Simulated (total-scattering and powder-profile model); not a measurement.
# SrMn₇O₁₂: how vibrations blur the distances

SrMn₇O₁₂, cubic, space group Im3̄ (No. 204); a = 7.399 Å (computed by DFT). G(r) was computed for X-rays from the same positions with three strengths of thermal motion, and cut at Q = 20 Å⁻¹.

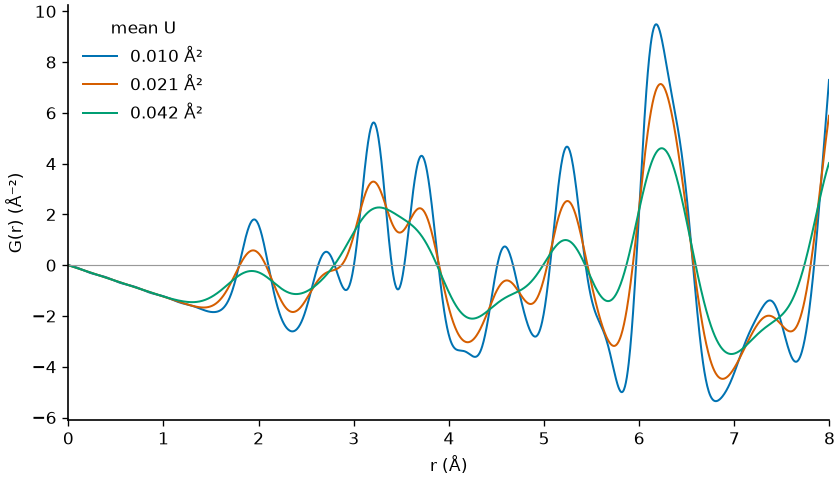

The highest peak shown, at 6.18 Å, sinks from 9.5 to 4.6 Å⁻² as the mean square displacement of the atoms (along one direction) goes from 0.010 to 0.042 Å². A pair's distance spreads by the displacements of both atoms, so its peak has the variance Uᵢ + Uⱼ; the number of pairs, and with it the area, stays. In this model the atoms move independently. Real neighbours move partly together, which keeps the first peaks sharper. The structure is taken as given: this run doesn't tell whether it is the form that the compound takes at room conditions.
